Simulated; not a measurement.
## The g tensor of VClO, calculated

Aim: the g tensor that the resonance of VClO should show and the anisotropy of its spins, with the hyperfine coupling at the magnetic ion.

Method: DFT, PBE+U, plane-wave PAW, PAW set soft_2, collinear spin, scalar-relativistic.

### Step 1. The structure

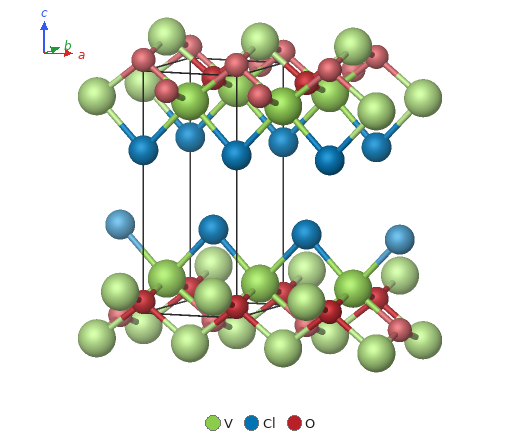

The starting structure, seen slightly off an axis (vanadium green, chlorine blue, oxygen red). 2×1×1 cells are drawn. Some periodic images of atoms are drawn too.

As a file:

```cif
data_structure
_symmetry_space_group_name_H-M 'Pmmn:1'
_symmetry_Int_Tables_number 59
_cell_length_a 3.3000
_cell_length_b 3.7800
_cell_length_c 7.9100
_cell_angle_alpha 90.000
_cell_angle_beta 90.000
_cell_angle_gamma 90.000
_cell_volume 98.67
loop_
_atom_site_label
_atom_site_type_symbol
_atom_site_symmetry_multiplicity
_atom_site_Wyckoff_symbol
_atom_site_fract_x
_atom_site_fract_y
_atom_site_fract_z
_atom_site_occupancy
V1 V 2 b 0.50000 0.00000 0.88520 1
Cl1 Cl 2 a 0.00000 0.00000 0.67210 1
O1 O 2 a 0.00000 0.00000 0.04580 1
```

The structure is an entry of the Crystallography Open Database.

The 2 V moments of the cell that is run start parallel. In a paramagnet exchange averages the ions' tensors into one line, which the cell's tensor stands for; it tells nothing where the spins pair up instead.

### Step 2. Ground state and spin-orbit pass

One collinear run gives the spin density, also at the nuclei; a second pass then couples the two spin channels by spin-orbit coupling for several directions of the moment, which gives orbital moments and direction energies. U = 3 eV on V is meant to offset the tendency of semilocal functionals to spread the spin.

File input.yaml:

```yaml
crystal:
  lattice:
    - [3.3, 0.0, 0.0]
    - [0.0, 3.78, 0.0]
    - [0.0, 0.0, 7.91]
  atoms:
    - { symbol: V, position: [0.5, 0.0, 0.8852], spin: 2.0 }
    - { symbol: V, position: [0.0, 0.5, 0.1148], spin: 2.0 }
    - { symbol: Cl, position: [0.0, 0.0, 0.6721] }
    - { symbol: Cl, position: [0.5, 0.5, 0.3279] }
    - { symbol: O, position: [0.0, 0.0, 0.0458] }
    - { symbol: O, position: [0.5, 0.5, 0.9542] }
magnetization:
  spin_polarized: true
kpoints:
  mp_grid: { grid: [6, 5, 3] }
scf:
  lower_state_search: "off"
  occupations: { method: fermi_dirac, width: 0.01 }
hamiltonian:
  xc: pbe
  hubbard: [{ species: V, l: d, u_eff: 3 }]
output:
  efg:
    contact_densities: true
    quadrupole_moments_barn: { V: -0.052, Cl: -0.08112, O: -0.02558 }
  forces: true
  eigenstates:
    nscf_kmesh: { grid: [6, 5, 3] }
    top_band: c53
    magnetocrystalline_anisotropy:
      directions:
# [... lines on directions and stored grids left out ...]
```

The run is started by

```bash
dft run input.yaml --threads 2 --pin off --max-ram 5120MiB --backend cpu --events-out ev --progress --plain --runs-dir out
```

Numbers of over 12 decimals in the logs are rounded to 6 here.

Log:

```text
[...]
Engine: dft, x86_64-unknown-linux-gnu
Pseudopotentials: kind: paw
Pseudopotential: V, paw, valence charge 13, recommended cutoff 420 eV (normal), V.paw
Pseudopotential: Cl, paw, valence charge 7, recommended cutoff 420 eV (normal), Cl.paw
Pseudopotential: O, paw, valence charge 6, recommended cutoff 420 eV (normal), O.paw
Functional definition: PBE
  parameter kappa = 0.804
  parameter beta = 0.066725
  exchange = pbe_x(kappa = kappa, mu = beta*pi^2/3)
  correlation = pbe_c(beta = beta)
Crystal: 6 atoms, lattice volume = 98.669 Å³
Basis set: ecut = 420 eV, 1957 PW (Γ), exchange–correlation on 48×54×108 points (8 copies of the dense FFT grid, shifted against one another)
Bands: 34, of which v1, the nominal top of the filled ones, is band 26 counted from 1 (25 counted from 0)
Symmetry: 8 space group operations
Space group: Pmmn (ITA 59), of the structure as read, at distance tolerance 4.6e-5 Å
Magnetic group: BNS 59.405 (UNI 503), of the structure as read, at distance tolerance 4.6e-5 Å
k-points: 24 of 90
Non-local potential: V, projectors of the file, l = 0: 3, l = 1: 2, l = 2: 3, l = 3: 1
Non-local potential: Cl, projectors of the file, l = 0: 2, l = 1: 2, l = 2: 2
Non-local potential: O, projectors of the file, l = 0: 2, l = 1: 2, l = 2: 1
PAW form: soft (Blöchl's): semilocal exchange-correlation on the pseudo side does not see the compensation charge
PAW one-centre angular grid: V, 590 points (default); XC on 64 Gauss nodes
PAW one-centre angular grid: Cl, 110 points (default); XC on 64 Gauss nodes
PAW one-centre angular grid: O, 110 points (default); XC on 64 Gauss nodes
Initial density: superposition of atomic densities (chi_scale 0.1, normalization cell, long waves kept (reshape's long-wave potential 0.52 eV rms))
Starting moments: Σ|m| = 4 μB on 2 of 6 sites
Initial wavefunctions: pseudopotential atomic-orbital guess
Functional: x = pbe(κ = 0.804, μ = 0.219515), c = pbe(β = 0.066725)
SCF iter   1: F=—  HF=-9128.336951 eV  |F-HF|=—  |Δ(HF+E_count)|=         —  Δρ=1.60e-1 (↑1.60e-1 ↓7.63e-2)  dr2=1.51e2  dr2_m=1.89e0  M=4.104 μB ∫|m|=7.082 μB  β_m=1.00  ethr=3.10e-3  ⟨swp⟩=6.9  Hψ=6848  notcnv=0
preconditioner: auto → Kerker (q_TF=auto, 2.452 Å⁻¹)  [metal: Δε(μ)=0.013 eV  Ē_g=8.043 eV  σ=0.010 eV  W_gap=0.31  n_scr=22 (ndim 8)  ℏωp=22.4 eV  f_vac=0.068  D(μ)=2.65/eV (n_scr^D=16)]
spin=Collinear: Kerker preconditioning applied to the charge; magnetization (m = ρ↑ − ρ↓) channel mixes plain (no charge-response kernel on spin).
SCF iter   2: F=—  HF=-9120.385336 eV  |F-HF|=—  |Δ(HF+E_count)|=    7.95e0  Δρ=4.33e-2 (↑4.33e-2 ↓2.69e-2)  dr2=7.98e0  dr2_m=5.16e-1  M=4.000 μB ∫|m|=5.321 μB  β_m=0.30  ethr=3.10e-3  ⟨swp⟩=3.3  Hψ=3907  notcnv=0  defer=125
preconditioner: auto → Resta (q_TF=auto, 2.452 Å⁻¹)  ε∞=6.1  [insulator: Δε(μ)=0.089 eV  Ē_g=9.969 eV  σ=0.010 eV  W_gap=0.52  n_scr=22 (ndim 8)  ℏωp=22.4 eV  f_vac=0.030  D(μ)=4.36/eV (n_scr^D=38)  ε∞_Penn≈6.1]
spin=Collinear: Resta preconditioning applied to the charge; magnetization (m = ρ↑ − ρ↓) channel mixes plain (no charge-response kernel on spin).
SCF iter   3: F=—  HF=-9119.983158 eV  |F-HF|=—  |Δ(HF+E_count)|=   4.02e-1  Δρ=3.23e-2 (↑3.23e-2 ↓1.79e-2)  dr2=3.18e0  dr2_m=3.43e-1  M=4.000 μB ∫|m|=5.112 μB  β_m=0.30  ethr=3.10e-3  ⟨swp⟩=3.2  Hψ=3375  notcnv=0  defer=112
SCF iter   4: F=—  HF=-9119.800755 eV  |F-HF|=—  |Δ(HF+E_count)|=   1.82e-1  Δρ=2.19e-2 (↑2.19e-2 ↓1.43e-2)  dr2=6.23e-1  dr2_m=2.21e-1  M=4.000 μB ∫|m|=4.941 μB  β_m=0.30  ethr=3.10e-3  ⟨swp⟩=2.4  Hψ=2574  notcnv=0  defer=111
SCF iter   5: F=—  HF=-9119.956657 eV  |F-HF|=—  |Δ(HF+E_count)|=   1.56e-1  Δρ=1.73e-2 (↑1.73e-2 ↓1.25e-2)  dr2=1.14e-1  dr2_m=1.79e-1  M=4.000 μB ∫|m|=4.736 μB  β_m=0.30  ethr=1.20e-3  ⟨swp⟩=2.4  Hψ=2810  notcnv=0  defer=104
SCF iter   6: F=—  HF=-9120.210767 eV  |F-HF|=—  |Δ(HF+E_count)|=   2.54e-1  Δρ=1.67e-2 (↑1.67e-2 ↓1.02e-2)  dr2=7.00e-2  dr2_m=1.47e-1  M=4.000 μB ∫|m|=4.609 μB  β_m=0.30  ethr=2.19e-4  ⟨swp⟩=2.7  Hψ=2680  notcnv=0  defer=105
SCF iter   7: F=—  HF=-9120.459897 eV  |F-HF|=—  |Δ(HF+E_count)|=   2.49e-1  Δρ=1.16e-2 (↑1.16e-2 ↓9.66e-3)  dr2=1.31e-2  dr2_m=9.91e-2  M=4.000 μB ∫|m|=4.509 μB  β_m=0.30  ethr=1.35e-4  ⟨swp⟩=2.9  Hψ=2988  notcnv=0  defer=105
Mixer restart at iter 7: flushing history
spin-set hold released at iteration 7 (site moments contracting): the magnetisation degrees of freedom join the quasi-Newton model from the next iteration; the mixer history was flushed
SCF iter   8: F=—  HF=-9120.637471 eV  |F-HF|=—  |Δ(HF+E_count)|=   1.78e-1  Δρ=9.70e-3 (↑9.70e-3 ↓7.20e-3)  dr2=1.14e-2  dr2_m=6.28e-2  M=4.000 μB ∫|m|=4.426 μB  β_m=0.65  ethr=2.51e-5  ⟨swp⟩=3.0  Hψ=3079  notcnv=0  defer=105
SCF iter   9: F=—  HF=-9120.886746 eV  |F-HF|=—  |Δ(HF+E_count)|=   2.49e-1  Δρ=4.41e-3 (↑2.88e-3 ↓4.41e-3)  dr2=3.74e-2  dr2_m=1.64e-3  M=4.000 μB ∫|m|=4.203 μB  β_m=0.56  ethr=2.20e-5  ⟨swp⟩=4.0  Hψ=4031  notcnv=0  defer=106
[...]
SCF iter  11: F=—  HF=-9120.882585 eV  |F-HF|=—  |Δ(HF+E_count)|=   2.02e-3  Δρ=6.12e-4 (↑6.12e-4 ↓3.68e-4)  dr2=1.54e-4  dr2_m=1.87e-4  M=4.000 μB ∫|m|=4.165 μB  β_m=0.87  ethr=1.70e-6  ⟨swp⟩=2.4  Hψ=2816  notcnv=0  defer=112
SCF iter  12: F=—  HF=-9120.883036 eV  |F-HF|=—  |Δ(HF+E_count)|=   4.51e-4  Δρ=1.33e-4 (↑1.33e-4 ↓4.11e-5)  dr2=1.90e-5  dr2_m=3.43e-6  M=4.000 μB ∫|m|=4.152 μB  β_m=0.94  ethr=2.96e-7  ⟨swp⟩=2.2  Hψ=2885  notcnv=0  defer=112
SCF iter  13: F=—  HF=-9120.883047 eV  |F-HF|=—  |Δ(HF+E_count)|=   1.15e-5  Δρ=4.44e-5 (↑4.44e-5 ↓3.35e-5)  dr2=3.63e-6  dr2_m=2.97e-7  M=4.000 μB ∫|m|=4.151 μB  β_m=0.92  ethr=3.65e-8  ⟨swp⟩=2.2  Hψ=2627  notcnv=0  defer=112
SCF iter  14: F=—  HF=-9120.883048 eV  |F-HF|=—  |Δ(HF+E_count)|=   5.76e-7  Δρ=1.67e-5 (↑1.67e-5 ↓1.22e-5)  dr2=2.92e-7  dr2_m=1.31e-7  M=4.000 μB ∫|m|=4.151 μB  β_m=0.96  ethr=6.98e-9  ⟨swp⟩=2.0  Hψ=2711  notcnv=0  defer=112
iter 15 met the thresholds in force, and the SCF goes on: an eigenvalue changes by 0.18 meV, over its tolerance of 0.06 meV (output.eigenvalues, Limitations)
SCF iter  15: F=-9120.883048 eV  HF=-9120.883048 eV  |F-HF|=1.04e-9  |Δ(HF+E_count)|=   1.19e-7  Δρ=4.22e-6 (↑4.22e-6 ↓1.59e-6)  dr2=1.90e-8  dr2_m=4.76e-9  M=4.000 μB ∫|m|=4.151 μB  β_m=0.98  ethr=1.92e-10  ⟨swp⟩=14.2  Hψ=11638  notcnv=0
iter 16 met the thresholds in force, and the SCF goes on: an eigenvalue changes by 0.06 meV, over its tolerance of 0.05 meV (output.eigenvalues, Limitations)
SCF iter  16: F=-9120.883048 eV  HF=-9120.883048 eV  |F-HF|=9.88e-10  |Δ(HF+E_count)|=   8.93e-9  Δρ=7.90e-7 (↑7.90e-7 ↓4.98e-7)  dr2=1.14e-9  dr2_m=1.41e-10  M=4.000 μB ∫|m|=4.151 μB  β_m=1.00  ethr=3.66e-11  ⟨swp⟩=5.2  Hψ=8597  notcnv=0
Mixer restart at iter 16: flushing history
SCF iter  17: F=-9120.883048 eV  HF=-9120.883048 eV  |F-HF|=4.54e-9  |Δ(HF+E_count)|=   2.58e-9  Δρ=1.10e-6 (↑1.10e-6 ↓9.53e-7)  dr2=4.87e-9  dr2_m=3.39e-11  M=4.000 μB ∫|m|=4.151 μB  ethr=2.19e-12  ⟨swp⟩=5.0  Hψ=8222  notcnv=0
SCF 1 converged in 17 iterations: F = -9120.883048 eV  dr2 = 4.87e-9
  greatest PAW one-centre occupation: 1.000 electrons in one spin orbital (limit 2), on the V atom at site 1 (counted from 0), in its partial waves of l = 0
NSCF: frozen V_eff on 24 k-points
Magnetocrystalline anisotropy: 0 of 24 k-points coupled
Magnetocrystalline anisotropy: 24 of 24 k-points coupled
SCF converged after 17 iterations
an eigenvalue changed by more than its tolerance at an iteration that met the thresholds in force, so the SCF went on 2 times, its first undamped step at iteration 16: the last check found none over its tolerance
Magnetization: 4.0000 μB (28.0000 up, 24.0000 down)
Absolute magnetization: 4.1518 μB (∫|ρ↑−ρ↓|, with the PAW one-centre terms)
Spin contamination: 0.0219 ħ² per cell (⟨S²⟩ above its minimum at these occupations)
Per-site moments (μB) at R_I (Å): [(1.530597, 0.811482), (1.530597, 0.811482), (-0.00719079, 0.972995), (-0.00719079, 0.972995), (-0.00790493, 0.811482), (-0.00790493, 0.811482)]
Free energy (F): -9120.883048 eV
Harris-Foulkes:  -9120.883048 eV  (|F-HF|=4.54e-9)
Internal energy: -9120.883048 eV  (E = F + TS)
E sigma→0 (E₀):  -9120.883048 eV
Fermi energy:    7.176363 eV
[...]
--- Forces (eV/Å), atoms counted from 1 ---
  atom   1  V      0.00000000     0.00000000    -0.16406678
  atom   2  V      0.00000000     0.00000000     0.16406678
  atom   3  Cl     0.00000000     0.00000000    -0.39484342
  atom   4  Cl     0.00000000     0.00000000     0.39484342
  atom   5  O      0.00000000     0.00000000     0.05762195
  atom   6  O      0.00000000     0.00000000    -0.05762195
  max |Σ_I F_I| component: 0.00e0 eV/Å
--- PAW observables at the nuclei: V_zz in 10²¹ V/m², potentials from the cell's mean, atoms counted from 1 ---
  atom   1  V  V_zz =    -6.984617   η = 0.5169   by run symmetry: allowed   C_q = +8.7821 MHz
            electrostatic potential = -2687.218826 V   contact ρ = 66001.029415 e/Å³   contact ρ_s (e/Å³): all electrons -1.068660, valence +2.086200
  atom   2  V  V_zz =    -6.984617   η = 0.5169   by run symmetry: allowed   C_q = +8.7821 MHz
            electrostatic potential = -2687.218826 V   contact ρ = 66001.029415 e/Å³   contact ρ_s (e/Å³): all electrons -1.068660, valence +2.086200
  atom   3  Cl V_zz =    -6.442166   η = 0.1742   by run symmetry: allowed   C_q = +12.6361 MHz
            electrostatic potential = -1776.192244 V   contact ρ = 24095.188050 e/Å³   contact ρ_s (e/Å³): all electrons +0.065556, valence +0.064127
  atom   4  Cl V_zz =    -6.442166   η = 0.1742   by run symmetry: allowed   C_q = +12.6361 MHz
            electrostatic potential = -1776.192244 V   contact ρ = 24095.188050 e/Å³   contact ρ_s (e/Å³): all electrons +0.065556, valence +0.064127
  atom   5  O  V_zz =    +1.933563   η = 0.0069   by run symmetry: allowed   C_q = -1.1960 MHz
            electrostatic potential = -621.275363 V   contact ρ = 2156.234488 e/Å³   contact ρ_s (e/Å³): all electrons -0.191770, valence -0.201469
  atom   6  O  V_zz =    +1.933563   η = 0.0069   by run symmetry: allowed   C_q = -1.1960 MHz
            electrostatic potential = -621.275363 V   contact ρ = 2156.234488 e/Å³   contact ρ_s (e/Å³): all electrons -0.191770, valence -0.201469
--- Band table (eV; the first three rows and the last of 48) ---
[...]
Occupation matrices written to <dir>
```

It took 29 s on 2 threads of AMD EPYC 9R45 (Zen 5), shared host; peak memory 0.66 GiB.

The cell carries 4.00 μB, S = 1 on each ion. V (atom 1) has 4 O + 2 Cl at 1.97 to 2.36 Å round it and 1.53 μB in its sphere.

The spin-orbit pass, by direction of the magnetisation (its table summed over the atoms):

```tsv
direction	energy (meV)	orbital moment (μB)	on atom 2 (μB)
[1 0 0]	0.0000	-0.1245	-0.0621
[0 1 0]	-0.0817	-0.1528	-0.0766
[0 0 1]	0.2900	-0.0592	-0.0309
[1 1 0]	-0.0410	-0.1386	-0.0693
[1 0 1]	0.1449	-0.0919	-0.0465
[0 1 1]	0.1038	-0.1060	-0.0537
[1 1 1]	0.0692	-0.1122	-0.0565
```

With g(n) = 2.0023 + L(n)/S, L and S summed over the cell's ions (S = 2), fitted to a symmetric tensor and averaged over the point group, the principal values are:

```tsv
g	axis x	axis y	axis z
1.9259	0.00	1.00	0.00
1.9401	1.00	0.00	0.00
1.9727	0.00	0.00	1.00
```

The direction energies per ion, fitted to a tensor and divided by S(S − 1/2), give D = +2.67 cm⁻¹ (+80 GHz), E = +0.33 cm⁻¹ (+9.88 GHz).

Isotropic hyperfine couplings from the spin density at the nuclei:

```tsv
atom	nucleus	atoms with this value	A_iso (MHz)
1	⁵¹V	2	-93.1
5	¹⁷O	2	8.6
3	³⁵Cl	2	2.1
```

The ion's own value rests on core polarisation and comes out too small in this program at this level.

### Step 3. Cost against result

No level is known beforehand to be right for these quantities, so the functional, U and numerical settings are varied. All functionals run on PAW datasets made for PBE. Also left out: PBE, where the gap closes (under 0.06 eV), so that a single-ion reading fails.

Times are on 2 threads of AMD EPYC 9R45 (Zen 5), shared host.

```tsv
run	mesh	time	moment (μB)	g₁	g₂	g₃	D (MHz)	A_iso ⁵¹V (MHz)	A_iso ¹⁷O (MHz)
PBE+U V 3 eV	6×5×3	29 s	2.00	1.9259	1.9401	1.9727	79995	-93.1	8.6
r2SCAN	6×5×3	19 s	2.00	1.9626	1.9683	1.9782	36629	-80.9	-0.1
PBE+U V 3 eV, cutoff 750 eV	6×5×3	36 s	2.00	1.9262	1.9402	1.9727	79646	-92.9	8.6
PBEsol+U V 3 eV	6×5×3	26 s	2.00	1.8854	1.9213	1.9707	1.9e5	-89.8	11.9
```

### Step 4. A poor choice and what it does

One setting is now spoilt on purpose, to see whether the program objects and how far the results move.

Edit input.yaml of step 2 so:

```diff
@@ -20,4 +20,3 @@
 hamiltonian:
-  xc: pbe
-  hubbard: [{ species: V, l: d, u_eff: 3 }]
+  xc: hse06
 output:
```

Log:

```text
Error: output.eigenstates.magnetocrystalline_anisotropy with hamiltonian.xc: <hybrid> — how exact exchange answers the magnetisation across the run's that the coupling raises is not made; drop magnetocrystalline_anisotropy, or use a semilocal functional
```

The job ended after 0.03 s (2 threads; peak memory 0.043 GiB).

The program refused the input. The fault: the pass isn't served under hybrids. The fix: run the pass with a semilocal functional, with U if needed.

### Step 5. Summary of results

```
spin                : S = 1 on V (as for V³⁺ d²), 4 O + 2 Cl at 1.97 to 2.36 Å
g                   : 1.9259, 1.9401, 1.9727
D                   : +2.67 cm⁻¹ (+80 GHz)
E                   : +0.33 cm⁻¹ (+9.88 GHz)
A_iso on V, atom 1  : -93.1 MHz (⁵¹V)
A_iso on O, atom 5  : 8.6 MHz (¹⁷O), unsettled: -0.1 to 11.9 over the runs
A_iso on Cl, atom 3 : 2.1 MHz (³⁵Cl), unsettled: 1.2 to 4.5 over the runs
```

What this shows: As a paramagnet of local spins, VClO has S = 1 on each ion and g = 1.9259, 1.9401, 1.9727, with D = +2.67 cm⁻¹ (+80 GHz) (PBE+U V 3 eV); the run puts the contact coupling on V at -93 MHz. The shift is negative: in a shell less than half full the orbital moment opposes the spin. D > 0: the spin prefers the plane across the main axis. The run with cutoff 750 eV moves g by 0.0002. Over the levels the principal g values move by up to 0.0772. Over the levels whose D holds up it spans +1.22 cm⁻¹ (+36.6 GHz) to +6.26 cm⁻¹ (+188 GHz). Orbital moments are counted in the atomic spheres alone. The contact coupling of a d ion comes from core polarisation, which the runs underestimate, at times by more than half, by the functional and perhaps by the program's treatment of the core; the orbital part of the hyperfine coupling isn't included. This ion's orbital ground state is degenerate or nearly so in a regular site, where one determinant with spin-orbit coupling in second variation is unsure and g hangs on the level. The parallel pattern is a device, not a claim about the crystal's order. In it the couplings also hold the fields sent by neighbouring ions, which cancel in part in other patterns, so they aren't those of a dilute ion. In a concentrated magnet the direction energies also hold anisotropic exchange.

[Logs are printed without paths, hosts, clocks, repeated set-up lines and the standing remarks that a program may print on its own settings, such as how far it seeks lower states.]

[Hosts, paths, dates, database ids (printed as entryN), source tags and the programs' standing remarks are cut or masked in the printed files.]

[A later check with an all-electron program, on Mn²⁺ in one crystal, gave about the same coupling, so for Mn the shortfall against experiment is probably not the program's treatment of the core; other ions were not checked so.]
